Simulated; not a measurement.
Run report: MoH3SClO3, single-point calculation

System: MoH3SClO3.
Method: RKS PBE0-d3bjatm/def2-SVP.

Some settings of this run were made unusual or wrong on purpose. The geometry was changed on purpose from one at this level: PBE0-D4/def2-TZVP.

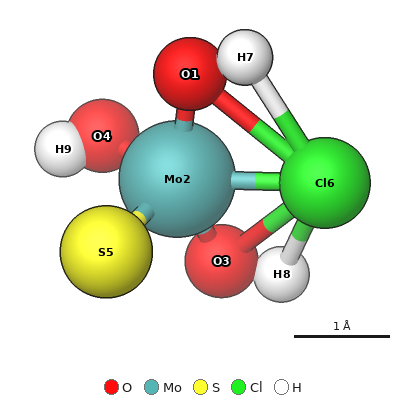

Figure 1. The structure (ball-and-stick view, seen at a tilt; atoms are numbered from 1 in the order of the input). Sticks mark near contacts. Bond lengths as drawn: Cl–H 1.59 to 1.62 Å, Cl–Mo 1.61 Å, Cl–O 1.80 to 1.83 Å, H–O 0.46 to 0.65 Å, Mo–O 1.24 to 1.25 Å and Mo–S 1.41 Å.

### Input file
```yaml
crystal:
  periodic: [false, false, false]
  atoms:
    - {symbol: O, position_ang: [1.220448, 0.085274, 0.044363]}
    - {symbol: Mo, position_ang: [-0.019639, 0.059997, -0.116121]}
    - {symbol: O, position_ang: [-1.140075, -0.213023, 0.339039]}
    - {symbol: O, position_ang: [0.029932, -0.928489, -0.860168]}
    - {symbol: S, position_ang: [-0.283683, 1.184545, -0.919679]}
    - {symbol: Cl, position_ang: [0.094067, 0.515330, 1.420988]}
    - {symbol: H, position_ang: [1.474898, 0.254654, 0.618596]}
    - {symbol: H, position_ang: [-1.282042, -0.131376, 0.963025]}
    - {symbol: H, position_ang: [-0.033733, -0.780622, -1.286971]}
basis:
  gaussian: {orbitals: def2-SVP}
hamiltonian: {xc: {name: PBE0}, dispersion: d3bjatm, pseudopotentials: {relativity: none}}
```

Command:
```bash
dft run in.yaml --threads 4 --pin off --events-out ev --progress --plain --max-ram 11315MiB
```

### The program's output
```
Functional definition: PBE0
  name "PBE0"
  cite "Adamo & Barone, J. Chem. Phys. 110, 6158 (1999) doi:10.1063/1.478522"
  cite "Perdew, Burke & Ernzerhof, Phys. Rev. Lett. 77, 3865 (1996) doi:10.1103/PhysRevLett.77.3865"
  parent pbe
  parameter a = 0.25
  parameter kappa = 0.804
  parameter beta = 0.06672455060314922
  exchange = (1 - a)*pbe_x(kappa = kappa, mu = beta*pi^2/3) + a*exact_x
  correlation = pbe_c(beta = beta)
1174 factors; integrals over basis functions are off by at most 9.8e-4 eV
mean field evaluation 1: about -31207.7759 eV, gradient 1.3e2 eV
mean field evaluation 2: about -31081.5485 eV, gradient 2.7e2 eV
mean field evaluation 4: about -31233.1394 eV, gradient 1.7e1 eV
mean field evaluation 8: about -31233.5587 eV, gradient 4.0e-1 eV
mean field evaluation 16: about -31234.2116 eV, gradient 2.8e-3 eV
mean field -31234.21164582 eV, -1147.8361066748 hartree, gradient 6.1e-5 eV, S^2 0.000000; 0 other end points of the search recorded, 0 dependent functions left out
reference -31234.21168833 eV, -1147.8361082370 hartree; 37, 37 occupied and 87, 87 virtual orbitals, 1174 factors
Total energy: -31234.52547471 eV, -1147.8476396739 hartree
```

### What the run reported

| quantity | value |
| --- | --- |
| outcome | converged |
| total energy | −31234.5255 eV |
| mean-field energy | −31234.2117 eV |
| dispersion energy | −0.3138 eV |
| SCF solution under orbital rotations | stable |
| hardware | 4 threads of Arm Neoverse V2, 23 GiB of memory available, shared host |
| wall time | 2.6 s (CPU time 9.5 s) |
| peak memory | 0.32 GiB |

### What went wrong

This input holds a deliberate fault: squeeze. The program still converged; that alone doesn't make its numbers results for the intended system.
